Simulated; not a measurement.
# How Li₂O absorbs light

Li₂O in the cubic space group Fm3̄m, with a = 4.610 Å. The program computed the response with PBE, from independent transitions between the bands, on a mesh of 12 × 12 × 12 k-points, with Gaussian lines of 0.25 eV full width. The curve follows from the dielectric function.

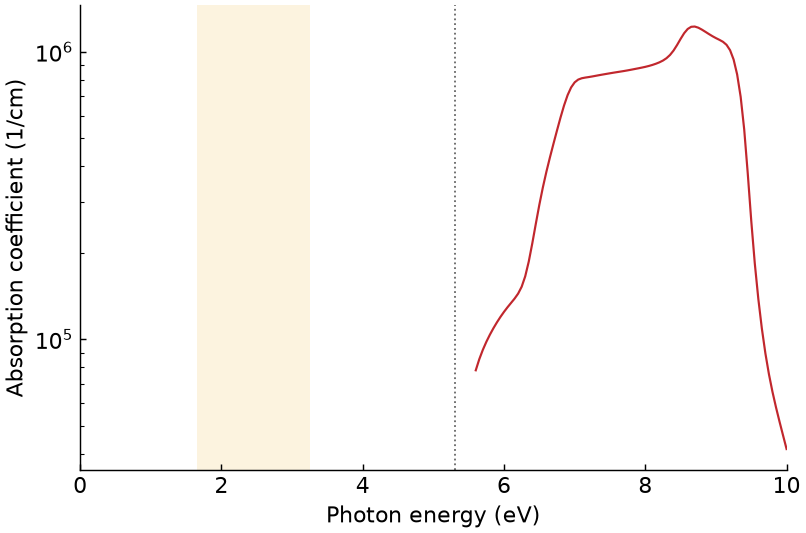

The dotted line marks the smallest vertical gap on the mesh, 5.31 eV. The absorption curve is drawn from 5.6 eV on, since nearer the gap the width of the lines shapes it. At 6.5 eV the coefficient is 290000 per cm, so the intensity falls to 1/e within 34.0 nm. Visible light is shaded. All of it lies below the calculated gap, so a perfect crystal would be colourless at this level.

Weak waves in the curves can still stem from the k-mesh. The attraction between electron and hole is left out; with a gap this wide it binds excitons that shape the first part of a measured spectrum. Local fields are left out too. The smallest gap of all, 5.00 eV on the mesh, is indirect; the weak absorption that sets in there needs phonons and is missing here. PBE as a rule gives too small gaps, so direct absorption probably starts at a higher energy in the real crystal.

The run (SCF and optical response, PBE, Li2O, 3 atoms, k-mesh 8×8×8, cutoff 420 eV, dense mesh 12×12×12) took 2.2 s on 4 threads of Arm Neoverse V2, shared host.
